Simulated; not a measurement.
Read the following structure.

```cif
data_structure
_symmetry_space_group_name_H-M 'P 1'
_symmetry_Int_Tables_number 1
_cell_length_a 3.7850
_cell_length_b 3.7850
_cell_length_c 9.5140
_cell_angle_alpha 90.000
_cell_angle_beta 90.000
_cell_angle_gamma 90.000
_cell_volume 136.30
loop_
_atom_site_label
_atom_site_type_symbol
_atom_site_fract_x
_atom_site_fract_y
_atom_site_fract_z
_atom_site_occupancy
Ti1 Ti 0.00000 0.00000 0.00000 1
Ti2 Ti 0.00000 0.50000 0.25000 1
O1 O 0.00000 0.00000 0.20660 1
O2 O 0.00000 0.50000 0.45660 1
O3 O 0.00000 0.50000 0.04340 1
O4 O 0.50000 0.50000 0.29340 1
Ti3 Ti 0.50000 0.50000 0.50000 1
Ti4 Ti 0.50000 0.00000 0.75000 1
O5 O 0.50000 0.50000 0.70660 1
O6 O 0.50000 0.00000 0.95660 1
O7 O 0.50000 0.00000 0.54340 1
O8 O 0.00000 0.00000 0.79340 1
```

Question: Say what kind of structure these coordinates give.

Answer: The stoichiometry is TiO$_{2}$. Space group: I4_1/amd (No. 141). Lattice: body-centred tetragonal. It belongs to the family called anatase. Atoms per cell: 12 (4 Ti, 8 O). Ti is surrounded by six O at 1.94 to 1.97 Å. About every O there are three Ti at 1.94 to 1.97 Å. Not all metal-metal contacts are counted. The bonds build a three-dimensional framework.

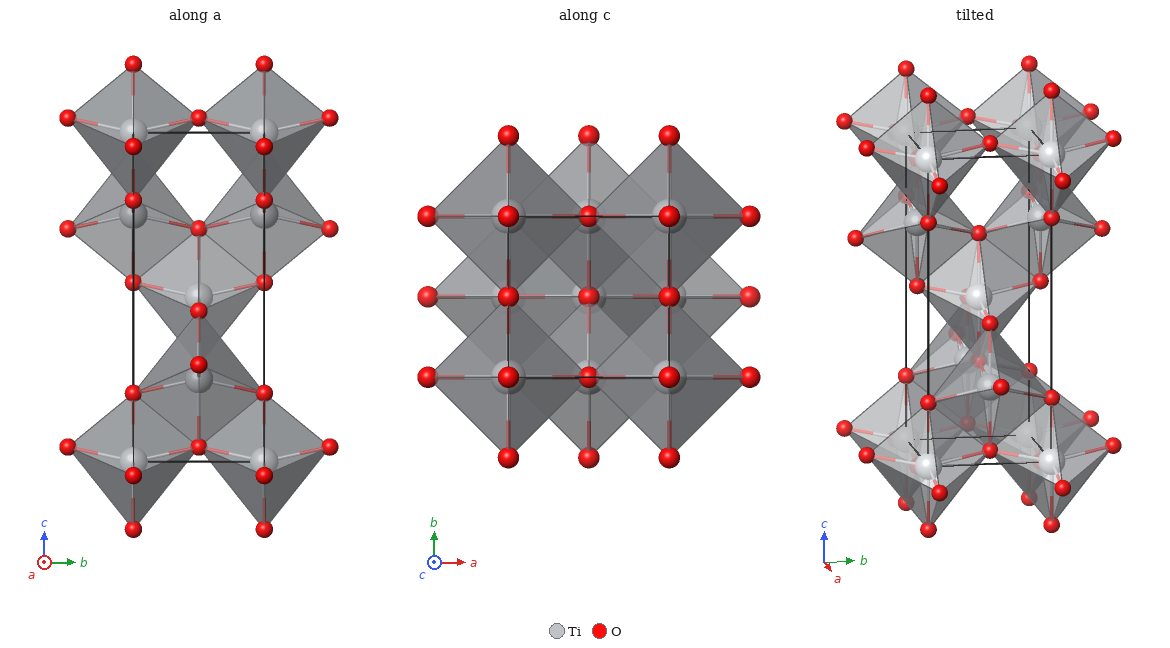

Polyhedral model, viewed along the a axis, along the c axis and slightly off an axis. Atoms at the boundary of the conventional unit cell (the box) are drawn once for each face, edge or corner they touch. Some atoms of the next cells are drawn as well. Colours: titanium light grey, oxygen red.

Source of the structure: a structure as deposited in the Crystallography Open Database. Earlier steps of the study, as a rule a relaxation of our own, may have changed the cell and positions, so they can lie some per cent off the listed ones. It was run through an electronic-structure code as a DFT input.

At this level of theory the run's own cell isn't at rest (compressed, at 6 GPa), so its distances can differ from those at equilibrium, the more so the softer the solid.

Time and hardware: a run of the PBE single point behind this (6 atoms in its input) took 17 s of wall time on one thread of Intel Xeon Platinum 8259CL (Skylake/Cascade Lake), with a peak memory of 0.45 GiB. Command: `dft run input.yaml --threads 1 --pin off --max-ram 2560MiB --backend cpu --events-out ev --progress --plain --runs-dir out`. The host was shared, so the time is rough. The program was a development build.
